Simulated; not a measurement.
## P: single-point calculation

P (Imma, 2 atoms in the cell), computed with DFT r2SCAN, scalar-relativistic, plane waves, PAW, no spin polarisation.

The structure derives from a Materials Project entry. It belongs to a series of runs on one base structure; here: ratio of the length along z to the lengths across it x 0.92, volume and fractional coordinates fixed. Figures and captions count atoms from 1; the log counts them from 0 in places.

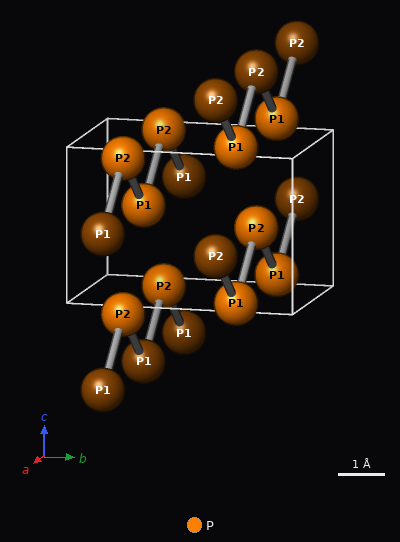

Figure 1. The structure as given in the input (ball-and-stick view of the cell 2 times as large as that of the calculation, set on its symmetry axes, seen slightly off an axis; neighbours outside the cell are drawn fainter; atoms are numbered from 1 in the order of the input). Near neighbours in the crystal (not all of them lie inside the picture): P has 2 P at 2.22 Å.

Results in brief

| quantity | value |
| --- | --- |
| outcome | converged |
| space group (tolerance 0.01 Å) | Imma (74) |
| electrons treated | 10 |
| free energy | −1518.0437 eV |
| Fermi energy | 10.028 eV |
| gap on the k-point mesh | none (metallic) |
| pressure | 0.92 GPa |
| largest force (length of the vector) | 0.616 eV/Å |
| hardware | 1 thread of Intel Xeon @ 2.50GHz (Skylake/Cascade Lake), 189 GiB of memory available, shared host |
| wall time | 10 s |
| peak memory | 0.39 GiB |

The program warns: the cutoff is below the recommended one.

Input file
```yaml
crystal:
  lattice:
    - [-1.7391830931, 2.5860517513, 1.7584292137]
    - [1.7391830931, -2.5860517513, 1.7584292137]
    - [1.7391830931, 2.5860517513, -1.7584292137]
  atoms:
    - { symbol: P, position: [0.80330911, 0.05330911, 0.75] }
    - { symbol: P, position: [0.19669089, 0.94669089, 0.25] }
basis:
  ecutwfc: 350.0
kpoints:
  mp_grid: { grid: [10, 10, 10] }
hamiltonian:
  xc: r2scan
scf:
  occupations: { method: gaussian, width: 0.15 }
output:
  forces: true
  stress: true
  eigenvalues: true
```

Run as:
```bash
dft run input.yaml --threads 1 --pin off --max-ram 2560MiB --backend cpu --events-out ev --progress --plain --runs-dir out
```

The program's output
```
Warning: basis.ecutwfc = 350 eV is below the records' recommended 500 eV, and the density's cutoff is lower with it unless basis.ecutrho_ratio is high enough to keep the records' density cutoff: compare with a run at a higher cutoff
Engine: dft, x86_64-unknown-linux-gnu
Pseudopotentials: kind: paw
Pseudopotential: P, paw, valence charge 5, recommended cutoff 500 eV (meta_gga), P.paw
Functional definition: r2SCAN
  parameter k0 = 0.174
  parameter k1 = 0.065
  parameter a1 = 4.9479
  exchange = r2scan_x(k0 = k0, k1 = k1, a1 = a1)
  correlation = r2scan_c
Crystal: 2 atoms, lattice volume = 31.635 Å³
Basis set: ecut = 350 eV, 483 PW (Γ), exchange–correlation on 96×96×96 points (64 copies of the dense FFT grid, shifted against one another)
Bands: 9, of which v1, the nominal top of the filled ones, is band 5 counted from 1 (4 counted from 0)
Symmetry: 8 space group operations
Space group: Imma (ITA 74), of the structure as read, at distance tolerance 3.2e-5 Å
k-points: 171 of 1000
Non-local potential: P, projectors of the file, l = 0: 2, l = 1: 2, l = 2: 2
PAW form: soft (Blöchl's): semilocal exchange-correlation on the pseudo side does not see the compensation charge
PAW frozen core: P, regenerated for the run's functional (the file was generated under x = pbe(κ = 0.804, μ = 0.2195149727645171), c = pbe(β = 0.06672455060314922))
PAW one-centre angular grid: P, 302 points (default); XC on 160 Gauss nodes
Initial density: superposition of atomic densities (neutral atoms: chi_scale 0, normalization atom), corrected by the library's trained network
Initial wavefunctions: pseudopotential atomic-orbital guess
Functional: x = r2scan, c = r2scan; τ floored in thin density (d = 2e-4 eV/Å³)
SCF iter   1: F=—  HF=-1518.009452 eV  |F-HF|=—  |Δ(HF+E_count)|=         —  Δρ=5.41e-3  dr2=6.05e-3  dr2_τ=1.14e-2  ethr=1.77e-3  ⟨swp⟩=6.4  Hψ=13301  notcnv=0
preconditioner: auto → none  [metal: Δε(μ)=0.012 eV  Ē_g=11.643 eV  σ=0.150 eV  W_gap=0.05  n_scr=8 (ndim 8)  ℏωp=20.9 eV  f_vac=0.000  D(μ)=0.26/eV (n_scr^D=0)  sad-step TF]
SCF iter   2: F=—  HF=-1518.043027 eV  |F-HF|=—  |Δ(HF+E_count)|=   3.36e-2  Δρ=3.76e-3  dr2=2.86e-3  dr2_τ=3.81e-5  ethr=6.05e-5  ⟨swp⟩=2.0  Hψ=4093  notcnv=0
SCF iter   3: F=—  HF=-1518.043704 eV  |F-HF|=—  |Δ(HF+E_count)|=   6.77e-4  Δρ=6.58e-4  dr2=1.50e-4  dr2_τ=6.85e-6  ethr=2.86e-5  ⟨swp⟩=2.0  Hψ=2382  notcnv=0
SCF iter   4: F=—  HF=-1518.043704 eV  |F-HF|=—  |Δ(HF+E_count)|=   6.46e-7  Δρ=3.55e-4  dr2=2.79e-5  dr2_τ=2.57e-6  ethr=1.50e-6  ⟨swp⟩=2.1  Hψ=2354  notcnv=0
SCF iter   5: F=—  HF=-1518.043715 eV  |F-HF|=—  |Δ(HF+E_count)|=   1.05e-5  Δρ=8.33e-5  dr2=1.72e-6  dr2_τ=2.82e-8  ethr=2.79e-7  ⟨swp⟩=2.0  Hψ=2361  notcnv=0
SCF iter   6: F=—  HF=-1518.043715 eV  |F-HF|=—  |Δ(HF+E_count)|=   6.41e-7  Δρ=2.36e-5  dr2=1.44e-7  dr2_τ=2.32e-9  ethr=1.72e-8  ⟨swp⟩=2.1  Hψ=2084  notcnv=0
SCF iter   7: F=-1518.043715 eV  HF=-1518.043715 eV  |F-HF|=3.37e-9  |Δ(HF+E_count)|=   6.13e-8  Δρ=5.16e-6  dr2=6.85e-9  dr2_τ=1.34e-10  ethr=1.00e-9  ⟨swp⟩=6.5  Hψ=8296  notcnv=0
SCF 1 converged in 7 iterations: F = -1518.043715 eV  dr2 = 6.85e-9
  greatest PAW one-centre occupation: 0.806 electrons in one spin orbital (limit 2), on the P atom at site 1 (counted from 0), in its partial waves of l = 0
SCF converged after 7 iterations
Free energy (F): -1518.043715 eV
Harris-Foulkes:  -1518.043715 eV  (|F-HF|=3.37e-9)
Internal energy: -1518.040871 eV  (E = F + TS)
E sigma→0 (E₀):  -1518.042293 eV
Entropy (-TS):   -0.002845 eV (-1.422 meV/atom)
Fermi energy:    10.027507 eV
--- Per-component energies (eV) ---
  E_band       = 28.381590
  E_kinetic    = 141.192767
  E_local      = -69.198700  (includes V_loc(G=0)·N_el)
  E_nonlocal   = 66.090686
  E_hartree    = 15.533642
  E_xc         = -117.226992
  E_vxc        = -131.273302  (∫ρ·V_xc dr)
  E_paw        = -1151.405759  (= ΣΔE_a)
  E_vpaw       = -15.602305  (= ΣTr[D̂ρ^β])
  E_aug_tail   = 0.000014  (compensation charges beyond the density's cutoff)
  E_vtau       = 6.105645  (kinetic-family band-sum trace: ∫τ·v_τ [+ j·A + Jᵃ·Aᵃ] dr)
  E_ewald      = -402.844843
  E_core_change = -0.181684  (= ΣΔE_core)
  E_smearing   = -0.002845  (= −TS)
  E_closure    = -0.000000  (closes the sum)
  Σ components = -1518.043715   (vs F -1518.043715, Δ=0.00e0)
--- Forces (eV/Å), atoms counted from 1 ---
  atom   1  P      0.00000000     0.00000000    -0.61606950
  atom   2  P      0.00000000     0.00000000     0.61606950
  max |Σ_I F_I| component: 0.00e0 eV/Å
--- Stress (GPa, compression-positive) ---
       -0.863343       0.000000       0.000000
        0.000000      -6.982651       0.000000
        0.000000       0.000000      10.619175
  P = ⅓ Tr σ = 0.9244 GPa (9.244 kbar)
--- Band table (eV; the first three rows and the last of 171) ---
  k-point 0: bands = ["-6.9934", "6.3284", "7.3142", "7.4720", "8.4322", "11.7640", "12.4103", "15.1484", "15.4248"]
  k-point 1: bands = ["-6.8253", "4.9737", "7.2689", "7.5944", "9.0010", "11.6286", "12.8557", "14.7080", "15.2246"]
  k-point 2: bands = ["-6.3239", "2.8871", "7.1750", "7.4013", "9.5461", "11.1508", "13.2507", "13.6403", "15.1401"]
  k-point 170: bands = ["-3.7629", "1.4422", "2.7194", "4.2127", "5.3140", "10.3855", "17.6804", "19.0569", "19.1153"]
```

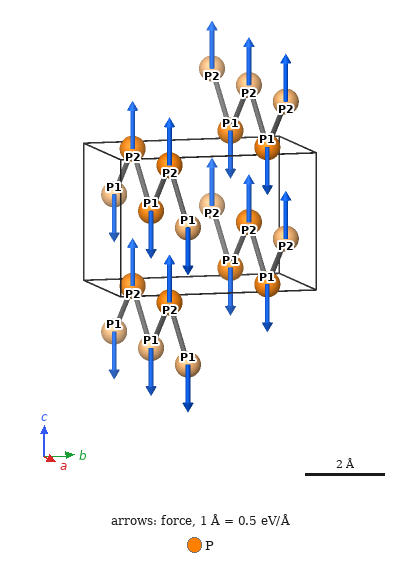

Figure 2. Forces on the atoms as blue arrows (ball-and-stick view of the cell 2 times as large as that of the calculation, set on its symmetry axes, seen slightly off an axis; neighbours outside the cell are drawn fainter; atoms are numbered from 1 in the order of the input). The largest act on P1, P2 (0.62 eV/Å). The geometry is not a stationary point of this energy.
